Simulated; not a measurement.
AlN: single-point calculation

- system: AlN (P6₃mc, 4 atoms in the cell)
- method: DFT, HSE06, plane waves, PAW, no spin polarisation (unnamed code)

The structure derives from a Materials Project entry. Figures and captions count atoms from 1; the log counts them from 0 in places.

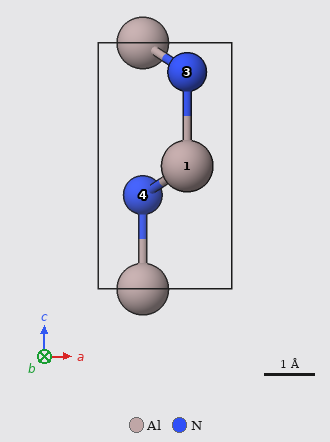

Fig. 1: The structure (ball-and-stick view of the cell of the calculation, along the b axis; atoms are numbered from 1 in the order of the input).

**Input file**
```yaml
crystal:
  lattice:
    - [3.1050151151, 0.0, 0.0]
    - [-1.5525075575, 2.6890219688, 0.0]
    - [0.0, 0.0, 4.9685071323]
  atoms:
    - { symbol: Al, position: [0.6666666667, 0.3333333333, 0.4989857449] }
    - { symbol: Al, position: [0.3333333333, 0.6666666667, 0.9989857449] }
    - { symbol: "N", position: [0.6666666667, 0.3333333333, 0.8810142551] }
    - { symbol: "N", position: [0.3333333333, 0.6666666667, 0.3810142551] }
kpoints:
  mp_grid: { grid: [12, 12, 6] }
hamiltonian:
  xc: hse06
scf:
  occupations: { method: methfessel_paxton, width: 0.005 }
  n_extra_bands: 32
output:
  forces: true
  eigenvalues: true
  stress: true
accuracy: low
```

Command:
```bash
dft run input.yaml --threads 8 --pin off --max-ram 20480MiB --backend cpu --events-out ev --progress --plain --runs-dir out
```

**What the program printed**
```
Warning: output.stress: scf.convergence.dr2_threshold = 1e-7 eV (the SCF's general default) is looser than the 4e-10 eV advised for a printed stress (1e-10 eV for each atom of the cell: 4). What an SCF threshold leaves in a stress goes as its square root, and in the free energy as the threshold itself, and one threshold admits the most on a small cell: of the crystals measured, under no hybrid functional and no lock of the moments, on runs that ended without the residual-converged pass, on stresses that held no estimate of that error, the worst erred by over 100 MPa in a component at 1e-7 eV an atom and by under 5 at 1e-10. Set scf.convergence.dr2_threshold to 4e-10 eV or tighter. The threshold is an SCF's pass mark: one that does not reach it within its budget of iterations ends unconverged, or closes short of it on a stop that the run arms, and scf.convergence.dr2_threshold's page says what that costs each kind of run
Warning: output.stress: scf.exx.energy_threshold = 1e-6 eV is looser than the 4e-8 eV advised for a stress under a hybrid functional (1e-8 eV for each atom of the cell: 4). Every SCF of the exchange loop can meet its threshold on dr2 while the loop round them stops early: no threshold on dr2 bounds what that leaves in the stress. Set scf.exx.energy_threshold to 4e-8 eV or tighter. The threshold is the loop's pass mark: a loop that does not reach it within its budget of cycles ends unconverged, and scf.exx.energy_threshold's page has the law
scf.n_extra_bands = 32 over 8 filled bands (N_el = 16.0): the run solves 40 bands
Engine: dft, x86_64-unknown-linux-gnu
Pseudopotentials: kind: paw
Pseudopotential: Al, paw, valence charge 3, recommended cutoff 420 eV (normal), Al.paw
Pseudopotential: N, paw, valence charge 5, recommended cutoff 420 eV (normal), N.paw
Functional definition: HSE06
  parameter a = 0.25
  parameter omega = 0.11/bohr
  exchange = pbe_x - a*pbe_x_sr(omega) + a*exact_x_sr(omega)
  correlation = pbe_c
Crystal: 4 atoms, lattice volume = 41.484 Å³
Basis set: ecut = 420 eV, 809 PW (Γ), exchange–correlation on 48×48×72 points (8 copies of the dense FFT grid, shifted against one another)
Bands: 40, of which v1, the nominal top of the filled ones, is band 8 counted from 1 (7 counted from 0)
Symmetry: 12 space group operations
Space group: P63mc (ITA 186), of the structure as read, at distance tolerance 3.5e-5 Å
k-points: 76 of 864 (time reversal used)
Non-local potential: Al, projectors of the file, l = 0: 2, l = 1: 2, l = 2: 1
Non-local potential: N, projectors of the file, l = 0: 2, l = 1: 2, l = 2: 1
PAW form: soft (Blöchl's): semilocal exchange-correlation on the pseudo side does not see the compensation charge
PAW frozen core: Al, regenerated for the run's functional, and the local potential with it (the file was generated under x = pbe(κ = 0.804, μ = 0.2195149727645171), c = pbe(β = 0.06672455060314922))
PAW frozen core: N, regenerated for the run's functional, and the local potential with it (the file was generated under x = pbe(κ = 0.804, μ = 0.2195149727645171), c = pbe(β = 0.06672455060314922))
PAW one-centre angular grid: Al, 110 points (default); XC on 64 Gauss nodes
PAW one-centre angular grid: N, 110 points (default); XC on 64 Gauss nodes
Initial density: superposition of atomic densities (neutral atoms: chi_scale 0, normalization atom), corrected by the library's trained network
Initial wavefunctions: pseudopotential atomic-orbital guess
Functional: x = pbe(κ = 0.804, μ = 0.2195149727645171), c = pbe(β = 0.06672455060314922), warm-up for x = pbe(κ = 0.804, μ = 0.2195149727645171) + 0.25 (exact − pbe) at short range (hse, ω = 0.20786987370883472 Å⁻¹), c = pbe(β = 0.06672455060314922); HSE06 as pw.x's `hse` composes it (authors' and Libxc's form: `xc: wpbeh`)
SCF iter   1: F=—  HF=-1848.479178 eV  |F-HF|=—  |Δ(HF+E_count)|=         —  Δρ=7.97e-4  dr2=1.07e-4  ethr=1.77e-3  ⟨swp⟩=2.0  Hψ=20420  notcnv=0
preconditioner: auto → none  [insulator: Δε(μ)=4.247 eV  Ē_g=29.154 eV  σ=0.005 eV  W_gap=1.00  n_scr=2 (ndim 8)  ℏωp=23.1 eV  f_vac=0.000  D(μ)=0.00/eV (n_scr^D=0)]
SCF iter   2: F=-1848.479437 eV  HF=-1848.479369 eV  |F-HF|=6.79e-5  |Δ(HF+E_count)|=   1.91e-4  S|Δr|=    0.00e0  Δρ=4.07e-4  dr2=2.62e-5  ethr=6.70e-7  ⟨swp⟩=4.2  Hψ=6595  notcnv=0  defer=76
SCF 1 stopped early in 2 iterations: F = -1848.479437 eV  dr2 = 2.62e-5
  greatest PAW one-centre occupation: 0.788 electrons in one spin orbital (limit 2), on the N atom at site 3 (counted from 0), in its partial waves of l = 0
Initial density: handed on by an earlier stage of this run
Initial wavefunctions: those handed on with the density
Functional: x = pbe(κ = 0.804, μ = 0.2195149727645171) + 0.25 (exact − pbe) at short range (hse, ω = 0.20786987370883472 Å⁻¹), c = pbe(β = 0.06672455060314922); HSE06 as pw.x's `hse` composes it (authors' and Libxc's form: `xc: wpbeh`)
Exchange kernel: α = 0.2500, screened, ω = 0.2079 Å⁻¹, Wigner–Seitz truncation, v(0) = 1046.9312 eV·Å³, q-mesh 12×12×6, nearest image of the exchange supercell L = 29.81 Å, pair-density grid 15×15×24, without the augmentation charges, whose exchange is taken in its separable form by FFT convolution over the k-point mesh (sized by the pseudopotential files, 18×18×36 at the most), smooth part of the exact exchange by density-matrix convolution
Frozen-core exchange: fock
SCF iter   1: F=—  HF=-1849.423940 eV  |F-HF|=—  |Δ(HF+E_count)|=         —  Δρ=6.34e-3  dr2=7.63e-3  ethr=1.64e-6  ⟨swp⟩=6.2  Hψ=13517  notcnv=0
preconditioner: auto → none  [insulator: Δε(μ)=5.563 eV  Ē_g=31.630 eV  σ=0.005 eV  W_gap=1.00  n_scr=2 (ndim 8)  ℏωp=23.1 eV  f_vac=0.000  D(μ)=0.00/eV (n_scr^D=0)]
SCF iter   2: F=—  HF=-1849.421086 eV  |F-HF|=—  |Δ(HF+E_count)|=   2.85e-3  S|Δr|=    0.00e0  Δρ=2.79e-3  dr2=2.14e-3  ethr=1.64e-6  ⟨swp⟩=3.6  Hψ=8558  notcnv=0  defer=2
SCF iter   3: F=—  HF=-1849.420404 eV  |F-HF|=—  |Δ(HF+E_count)|=   6.82e-4  S|Δr|=    0.00e0  Δρ=3.02e-4  dr2=4.77e-4  ethr=1.64e-6  ⟨swp⟩=3.5  Hψ=8107  notcnv=0
SCF iter   4: F=—  HF=-1849.424997 eV  |F-HF|=—  |Δ(HF+E_count)|=   4.59e-3  S|Δr|=    0.00e0  Δρ=5.10e-4  dr2=1.16e-4  ethr=1.98e-7  ⟨swp⟩=4.2  Hψ=7762  notcnv=0  defer=2
iter 5 solved again at ethr=2.58e-9 eV; its pass at ethr=1.98e-7 eV (dr2=4.13e-7 eV) is discarded
SCF iter   5: F=—  HF=-1849.424968 eV  |F-HF|=—  |Δ(HF+E_count)|=   2.83e-5  S|Δr|=    0.00e0  Δρ=3.97e-5  dr2=7.17e-6  ethr=2.58e-9  ⟨swp⟩=3.9  Hψ=8053  notcnv=0
SCF iter   6: F=—  HF=-1849.425014 eV  |F-HF|=—  |Δ(HF+E_count)|=   4.54e-5  S|Δr|=    0.00e0  Δρ=9.00e-5  dr2=4.46e-6  ethr=2.54e-9  ⟨swp⟩=4.1  Hψ=4761  notcnv=0  defer=4
SCF iter   7: F=-1849.425014 eV  HF=-1849.425012 eV  |F-HF|=1.20e-6  |Δ(HF+E_count)|=   1.28e-6  S|Δr|=    0.00e0  Δρ=6.90e-6  dr2=2.28e-7  ethr=2.54e-9  ⟨swp⟩=3.1  Hψ=4119  notcnv=0
SCF 2 stopped early in 7 iterations: F = -1849.425014 eV  dr2 = 2.28e-7
  Residual-converged pass: ⟨swp⟩=3.0  Hψ=4054  notcnv=0  max |occ|·‖R‖ = 6.4e-6 eV (tolerance 6.7e-6 eV)  dr2=2.28e-7  dr2_onsite=1.54e-9  max |Δocc| = 0.0e0
  greatest PAW one-centre occupation: 0.788 electrons in one spin orbital (limit 2), on the N atom at site 2 (counted from 0), in its partial waves of l = 0
hybrid outer 1: dexx = +4.839e-3 eV, tail = 5.05e-6 eV
Exchange kernel: α = 0.2500, screened, ω = 0.2079 Å⁻¹, Wigner–Seitz truncation, v(0) = 1046.9312 eV·Å³, q-mesh 12×12×6, nearest image of the exchange supercell L = 29.81 Å, pair-density grid 15×15×24, without the augmentation charges, whose exchange is taken in its separable form by FFT convolution over the k-point mesh (sized by the pseudopotential files, 18×18×36 at the most), smooth part of the exact exchange by density-matrix convolution
Frozen-core exchange: fock
SCF iter   1: F=—  HF=-1849.425000 eV  |F-HF|=—  |Δ(HF+E_count)|=         —  Δρ=1.73e-5  dr2=3.84e-8  ethr=1.58e-7  ⟨swp⟩=4.1  Hψ=7267  notcnv=0
preconditioner: auto → none  [insulator: Δε(μ)=5.618 eV  Ē_g=31.630 eV  σ=0.005 eV  W_gap=1.00  n_scr=2 (ndim 8)  ℏωp=23.1 eV  f_vac=0.000  D(μ)=0.00/eV (n_scr^D=0)]
SCF iter   2: F=—  HF=-1849.425000 eV  |F-HF|=—  |Δ(HF+E_count)|=   7.17e-8  S|Δr|=    0.00e0  Δρ=6.98e-6  dr2=8.45e-9  ethr=2.00e-10  ⟨swp⟩=3.8  Hψ=4217  notcnv=0  defer=6
SCF iter   3: F=-1849.425000 eV  HF=-1849.425000 eV  |F-HF|=1.82e-9  |Δ(HF+E_count)|=   6.17e-9  S|Δr|=    0.00e0  Δρ=3.05e-6  dr2=9.73e-10  ethr=4.36e-11  ⟨swp⟩=2.8  Hψ=3925  notcnv=0  defer=47
SCF 3 converged in 3 iterations: F = -1849.425000 eV  dr2 = 9.73e-10
  Residual-converged pass: ⟨swp⟩=3.0  Hψ=4219  notcnv=0  max |occ|·‖R‖ = 6.2e-7 eV (tolerance 6.3e-7 eV)  dr2=9.84e-10  dr2_onsite=1.00e-9  max |Δocc| = 0.0e0
```

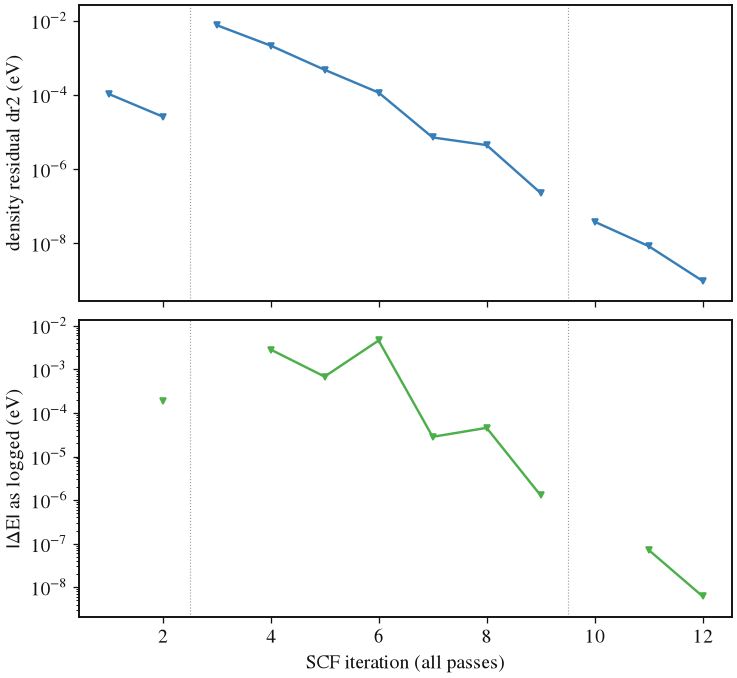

Fig. 2: Convergence of the self-consistent field: density residual dr2 and size of the energy change against the SCF iteration. The run starts with a semilocal functional; after that each stretch between dotted lines is one SCF of the hybrid functional between two exact rebuilds of the exchange operator by the outer loop. Early passes are stopped at a loose threshold. The passes take 2, 7 and 3 iterations.

```
hybrid outer 2: dexx = +5.804e-8 eV, tail = 4.99e-9 eV, Δε = 8.17e-4 eV (about 2.83e-5 eV left of the loop's levels), ΔF = 2.39e-4 eV/Å (tail 1.65e-4)
hybrid SCF converged: 2 outer / 10 inner (+2 warm-up), last move |dexx| = 5.80e-8 eV, tail = 4.99e-9 eV
Stability not checked: this state was not tested for a lower state beside it, because the functional holds exact exchange (a hybrid, or Hartree-Fock), whose exchange loop this test does not read (fock_operator; see scf.lower_state_search)
Free energy (F): -1849.425000 eV
Frozen-core exchange: fock
Harris-Foulkes:  -1849.425000 eV  (|F-HF|=1.82e-9)
Internal energy: -1849.425000 eV  (E = F + TS)
E sigma→0 (E₀):  -1849.425000 eV
Fermi energy:    9.124789 eV
Step filling:    the computed levels leave a gap of 5.6181 eV = 1123.6 smearing widths at the electron count; against every level under it full and every level over it empty, smearing changes F+E_penalty+E_count by +0.00e0 meV and its σ→0 estimate by +0.00e0 meV
--- Per-component energies (eV) ---
  E_band       = 8.762523
  E_kinetic    = 320.638030
  E_local      = -446.058201  (includes V_loc(G=0)·N_el)
  E_nonlocal   = 108.559268
  E_hartree    = 155.863798
  E_xc         = -165.375624
  E_vxc        = -174.103139  (∫ρ·V_xc dr)
  E_exx        = -35.923871  (= α·E_x^exact, valence–valence)
  E_paw        = -1193.815006  (= ΣΔE_a)
  E_vpaw       = -40.153358  (= ΣTr[D̂ρ^β])
  E_aug_tail   = 0.000192  (compensation charges beyond the density's cutoff)
  E_ewald      = -593.179596
  E_core_change = -0.133989  (= ΣΔE_core)
  E_smearing   = -0.000000  (= −TS)
  E_closure    = -0.000000  (closes the sum)
  Σ components = -1849.425000   (vs F -1849.425000, Δ=0.00e0)
--- Forces (eV/Å), atoms counted from 1 ---
  atom   1  Al     0.00000000    -0.00000000     0.00003279
  atom   2  Al    -0.00000000     0.00000000     0.00003279
  atom   3  N     -0.00000000     0.00000000    -0.00007630
  atom   4  N      0.00000000    -0.00000000    -0.00007630
  max |Σ_I F_I| component: 8.70e-5 eV/Å
--- Stress (GPa, compression-positive) ---
       -0.002339       0.000000       0.000000
        0.000000      -0.002339      -0.000000
        0.000000       0.000000      -0.000051
  P = ⅓ Tr σ = -0.0016 GPa (-0.016 kbar)
--- Band table (eV; the first three rows and the last of 76) ---
  k-point 0: bands = ["-10.3952", "-8.1005", "-0.1925", "5.3490", "5.3490", "6.0666", "6.0666", "6.3157", "11.9338", "14.5116", "18.8287", "19.1277", "19.1277", "21.2271", "21.2679", "21.2679", "22.5247", "22.5247", "22.7940", "25.3536", "25.3536", "27.5398", "30.8609", "31.2154", "31.2154", "32.6149", "35.6485", "35.6485", "38.2243", "39.9573", "39.9573", "40.3199", "42.7319", "42.7319", "45.1887", "45.1887", "45.7612", "46.6280", "47.5895", "47.5895"]
  k-point 1: bands = ["-10.2809", "-8.3201", "0.2111", "5.3945", "5.3945", "5.6917", "6.0155", "6.0155", "12.4370", "14.5850", "18.6216", "19.0889", "19.0889", "20.3957", "20.8335", "20.8335", "23.0189", "23.0189", "23.5777", "26.0911", "26.0911", "27.5875", "30.3007", "30.3007", "31.4675", "32.3445", "34.6635", "34.6635", "38.9257", "39.3776", "40.8403", "40.8403", "42.8777", "42.8777", "44.4090", "45.3583", "45.5544", "45.5544", "48.5858", "48.5858"]
  k-point 2: bands = ["-9.9498", "-8.8451", "1.2752", "4.3021", "5.5200", "5.5200", "5.8785", "5.8785", "13.4503", "14.6583", "18.2715", "19.1359", "19.1359", "19.2060", "20.0654", "20.0654", "24.3026", "24.3026", "24.8250", "27.2269", "27.4453", "27.4453", "28.7240", "28.7240", "32.4109", "32.5381", "32.5381", "32.8013", "37.8805", "40.0219", "41.6135", "42.1975", "42.1975", "42.9786", "42.9786", "44.2132", "47.0453", "47.0453", "50.5101", "50.5101"]
  k-point 75: bands = ["-7.6795", "-7.6795", "1.0711", "1.0711", "2.1266", "2.1266", "5.4431", "5.4431", "15.2254", "15.2254", "15.6720", "15.6720", "20.3043", "20.3043", "21.8088", "21.8088", "24.3619", "24.3619", "26.5842", "26.5842", "31.8956", "31.8956", "34.3545", "34.3545", "35.7610", "35.7610", "37.3717", "37.3717", "38.0776", "38.0776", "40.2656", "40.2656", "41.9536", "41.9536", "42.3161", "42.3161", "45.0649", "45.0649", "48.6682", "48.6682"]
```

**Key numbers**

```tsv
quantity	value
outcome	converged
space group (tolerance 0.01 Å)	P6₃mc (186)
electrons treated	16
free energy	−1849.4250 eV
Fermi energy	9.125 eV
gap on the k-point mesh	5.62 eV
pressure	0.00 GPa
largest force (length of the vector)	under 0.001 eV/Å
hardware	8 threads of AMD EPYC (Zen 5), 32 GiB of memory available, shared host
wall time	13 s (CPU time 87 s)
peak memory	3.4 GiB
```

**Remarks**

Settings chosen away from the usual ones: scf.n_extra_bands set to 32; scf.occupations.method set to methfessel_paxton (from gaussian); scf.occupations.width set to 0.005 (from 0.02); accuracy set to low; basis.ecutwfc removed. These settings are looser than, or depart from, a standard set-up, so the numbers are not reference values for this system. Warnings of the run: the exchange loop's threshold is looser than advised for the stress; the SCF threshold is looser than advised for the printed stress. The input asks for low accuracy.
